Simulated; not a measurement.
## Run report: TlSbS₂, single-point calculation

TlSbS₂ (P2, 4 atoms in the cell), computed with DFT PBE, scalar-relativistic, plane waves, PAW, no spin polarisation.

The structure derives from a Materials Project entry. It belongs to a series of runs on one base structure; here: a random strain and shift of atoms, as far as a chosen symmetry allows.

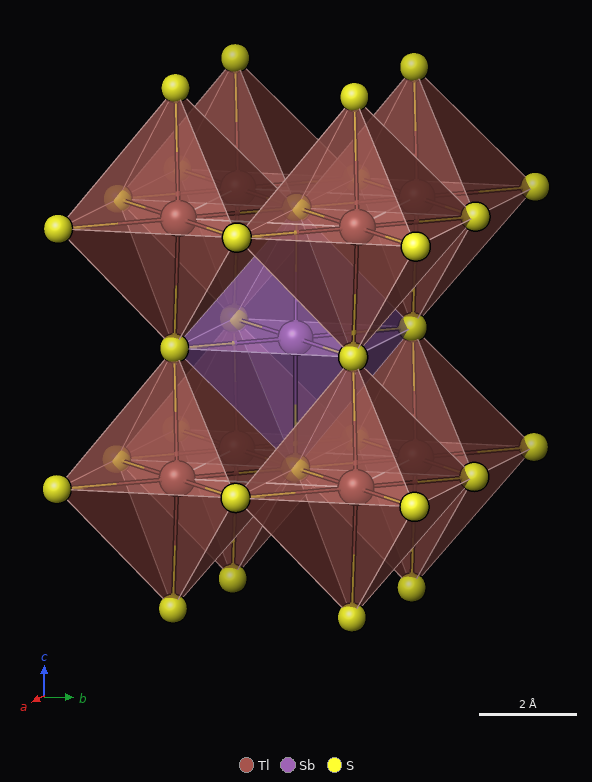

The input geometry (polyhedral view of the cell of the calculation, seen slightly off an axis; polyhedra are completed across the faces of the cell).

**The input**
```yaml
crystal:
  lattice:
    - [4.1305341319, 0.0, -0.0321158408]
    - [0.0, 3.8987146547, 0.0]
    - [-0.0453906084, 0.0, 5.4662179155]
  atoms:
    - { symbol: Tl, position: [0.0, 0.0087917483, 0.0] }
    - { symbol: Sb, position: [0.5, 0.4999582644, 0.5] }
    - { symbol: S, position: [0.0, -0.011311444, 0.5] }
    - { symbol: S, position: [0.5, 0.5025614312, 0.0] }
basis:
  ecutwfc: 420
kpoints:
  mp_grid: { grid: [10, 10, 8] }
hamiltonian:
  xc: pbe
scf:
  occupations: { method: gaussian, width: 0.1 }
output:
  forces: true
  stress: true
  eigenvalues: true
```

Command:
```bash
dft run input.yaml --threads 1 --pin off --max-ram 1331MiB --backend cpu --events-out ev --progress --plain --runs-dir out
```

**Output**
```
Engine: dft, x86_64-unknown-linux-gnu
Pseudopotentials: kind: paw
Pseudopotential: Tl, paw, valence charge 13, recommended cutoff 420 eV (normal), Tl.paw
Pseudopotential: Sb, paw, valence charge 15, recommended cutoff 420 eV (normal), Sb.paw
Pseudopotential: S, paw, valence charge 6, recommended cutoff 420 eV (normal), S.paw
Functional definition: PBE
  parameter kappa = 0.804
  parameter beta = 0.06672455060314922
  exchange = pbe_x(kappa = kappa, mu = beta*pi^2/3)
  correlation = pbe_c(beta = beta)
Crystal: 4 atoms, lattice volume = 88.021 Å³
Basis set: ecut = 420 eV, 1735 PW (Γ), exchange–correlation on 60×54×80 points (8 copies of the dense FFT grid, shifted against one another)
Bands: 24, of which v1, the nominal top of the filled ones, is band 20 counted from 1 (19 counted from 0)
Symmetry: 2 space group operations
Space group: P2 (ITA 3), of the structure as read, at distance tolerance 4.4e-5 Å
k-points: 252 of 800 (time reversal used)
Non-local potential: Tl, projectors of the file, l = 0: 2, l = 1: 2, l = 2: 2, l = 3: 1
Non-local potential: Sb, projectors of the file, l = 0: 2, l = 1: 2, l = 2: 2, l = 3: 2
Non-local potential: S, projectors of the file, l = 0: 2, l = 1: 2, l = 2: 2
PAW form: soft (Blöchl's): semilocal exchange-correlation on the pseudo side does not see the compensation charge
PAW one-centre angular grid: Tl, 590 points (default); XC on 64 Gauss nodes
PAW one-centre angular grid: Sb, 590 points (default); XC on 64 Gauss nodes
PAW one-centre angular grid: S, 110 points (default); XC on 64 Gauss nodes
Initial density: superposition of atomic densities (neutral atoms: chi_scale 0, normalization atom), corrected by the library's trained network
Initial wavefunctions: pseudopotential atomic-orbital guess
Functional: x = pbe(κ = 0.804, μ = 0.2195149727645171), c = pbe(β = 0.06672455060314922)
SCF iter   1: F=—  HF=-19732.984692 eV  |F-HF|=—  |Δ(HF+E_count)|=         —  Δρ=4.56e-3  dr2=6.40e-2  ethr=1.77e-3  ⟨swp⟩=6.0  Hψ=29303  notcnv=0
preconditioner: auto → Kerker (q_TF=auto, 2.392 Å⁻¹)  [metal: Δε(μ)=0.004 eV  Ē_g=10.309 eV  σ=0.100 eV  W_gap=0.02  n_scr=20 (ndim 8)  ℏωp=21.7 eV  f_vac=0.000  D(μ)=1.00/eV (n_scr^D=2)]
SCF iter   2: F=—  HF=-19732.974518 eV  |F-HF|=—  |Δ(HF+E_count)|=   1.02e-2  Δρ=2.11e-3  dr2=1.57e-2  ethr=1.60e-4  ⟨swp⟩=1.1  Hψ=8082  notcnv=0
SCF iter   3: F=—  HF=-19732.971333 eV  |F-HF|=—  |Δ(HF+E_count)|=   3.19e-3  Δρ=6.68e-4  dr2=1.41e-3  ethr=3.92e-5  ⟨swp⟩=1.3  Hψ=6157  notcnv=0
SCF iter   4: F=—  HF=-19732.971087 eV  |F-HF|=—  |Δ(HF+E_count)|=   2.46e-4  Δρ=2.77e-4  dr2=1.46e-4  ethr=3.53e-6  ⟨swp⟩=2.5  Hψ=9370  notcnv=0
SCF iter   5: F=—  HF=-19732.971073 eV  |F-HF|=—  |Δ(HF+E_count)|=   1.37e-5  Δρ=9.61e-5  dr2=1.18e-5  ethr=3.65e-7  ⟨swp⟩=2.1  Hψ=8032  notcnv=0
SCF iter   6: F=—  HF=-19732.971181 eV  |F-HF|=—  |Δ(HF+E_count)|=   1.07e-4  Δρ=2.81e-5  dr2=1.15e-6  ethr=2.94e-8  ⟨swp⟩=2.1  Hψ=8163  notcnv=0
SCF iter   7: F=-19732.971181 eV  HF=-19732.971181 eV  |F-HF|=1.04e-8  |Δ(HF+E_count)|=   4.58e-7  Δρ=7.53e-6  dr2=6.06e-8  ethr=2.50e-10  ⟨swp⟩=3.4  Hψ=28175  notcnv=0
SCF 1 converged in 7 iterations: F = -19732.971181 eV  dr2 = 6.06e-8
  greatest PAW one-centre occupation: 0.996 electrons in one spin orbital (limit 2), on the Sb atom at site 1 (counted from 0), in its partial waves of l = 2
SCF converged after 7 iterations
Free energy (F): -19732.971181 eV
Harris-Foulkes:  -19732.971181 eV  (|F-HF|=1.04e-8)
Internal energy: -19732.965496 eV  (E = F + TS)
E sigma→0 (E₀):  -19732.968339 eV
Entropy (-TS):   -0.005685 eV (-1.421 meV/atom)
Fermi energy:    10.398831 eV
--- Per-component energies (eV) ---
  E_band       = -120.176304
  E_kinetic    = 757.655867
  E_local      = -2606.263631  (includes V_loc(G=0)·N_el)
  E_nonlocal   = 737.273665
  E_hartree    = 1091.220308
  E_xc         = -564.877620
  E_vxc        = -415.267216  (∫ρ·V_xc dr)
  E_paw        = -15939.743906  (= ΣΔE_a)
  E_vpaw       = -776.014306  (= ΣTr[D̂ρ^β])
  E_aug_tail   = 0.000035  (compensation charges beyond the density's cutoff)
  E_ewald      = -3208.230215
  E_smearing   = -0.005685  (= −TS)
  E_closure    = -0.000000  (closes the sum)
  Σ components = -19732.971181   (vs F -19732.971181, Δ=0.00e0)
--- Forces (eV/Å), atoms counted from 1 ---
  atom   1  Tl     0.00000000    -0.05674869     0.00000000
  atom   2  Sb     0.00000000    -0.01589025     0.00000000
  atom   3  S      0.00000000     0.03476884     0.00000000
  atom   4  S      0.00000000     0.03787651     0.00000000
  max |Σ_I F_I| component: 6.40e-6 eV/Å
--- Stress (GPa, compression-positive) ---
        6.569265       0.000000       0.170119
        0.000000       7.522208       0.000000
        0.170119       0.000000      11.234286
  P = ⅓ Tr σ = 8.4419 GPa (84.419 kbar)
--- Band table (eV; the first three rows and the last of 252) ---
  k-point 0: bands = ["-19.3738", "-19.3641", "-19.3603", "-19.3583", "-19.3560", "-4.7101", "-3.1912", "-0.9172", "-0.8060", "-0.7821", "-0.7743", "-0.1672", "2.6618", "3.6403", "5.3171", "5.9432", "6.4431", "7.1704", "7.4753", "7.8895", "13.1445", "13.9412", "14.0486", "15.2662"]
  k-point 1: bands = ["-19.3738", "-19.3639", "-19.3603", "-19.3583", "-19.3560", "-4.6529", "-3.2187", "-0.9174", "-0.8060", "-0.7852", "-0.7768", "-0.3111", "2.3846", "4.1657", "5.3714", "5.8901", "6.0436", "7.3854", "7.8318", "7.9726", "13.1731", "13.8585", "13.9416", "14.4884"]
  k-point 2: bands = ["-19.3738", "-19.3635", "-19.3603", "-19.3584", "-19.3561", "-4.4904", "-3.3147", "-0.9186", "-0.8059", "-0.7925", "-0.7832", "-0.6173", "2.0712", "4.6958", "5.5215", "5.9385", "6.1680", "7.2059", "7.6750", "9.1129", "12.9469", "13.2421", "13.7286", "13.7707"]
  k-point 251: bands = ["-19.3705", "-19.3603", "-19.3596", "-19.3583", "-19.3545", "-3.3038", "-2.8446", "-1.0190", "-0.8868", "-0.8603", "-0.6463", "0.0261", "0.7235", "3.9504", "4.2245", "4.2719", "5.4154", "5.4439", "8.8049", "10.5264", "10.7535", "13.9331", "14.4130", "14.4777"]
```

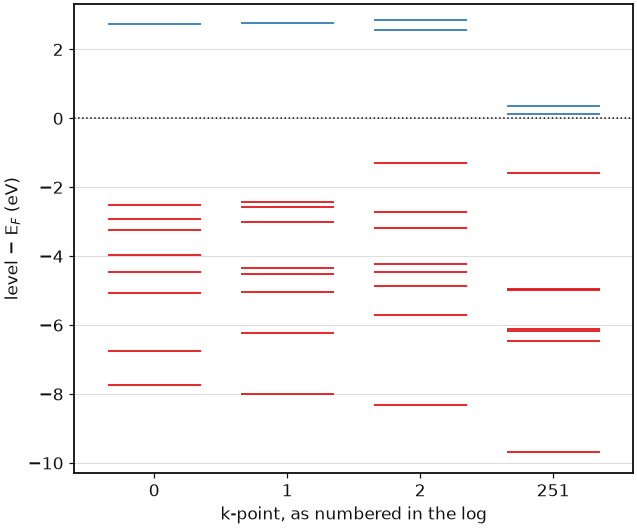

Kohn–Sham levels near the Fermi level (dotted) at the few k-points that the log prints; levels within 0.02 eV of each other stand side by side. The system is metallic on the full mesh.

**Key numbers**

| quantity | value |
| --- | --- |
| outcome | converged |
| space group (tolerance 0.01 Å) | P2 (3) |
| electrons treated | 40 |
| free energy | −19732.9712 eV |
| Fermi energy | 10.399 eV |
| gap on the k-point mesh | none (metallic) |
| pressure | 8.44 GPa |
| largest force (length of the vector) | 0.057 eV/Å |
| hardware | 1 thread of an x86-64 CPU, shared host |
| wall time | 87 s |
| peak memory | 0.68 GiB |

**Notes**

Spin–orbit coupling is left out, which matters for Tl. The cell is under a pressure of 8.4 GPa at this level, so it is not at its equilibrium volume.
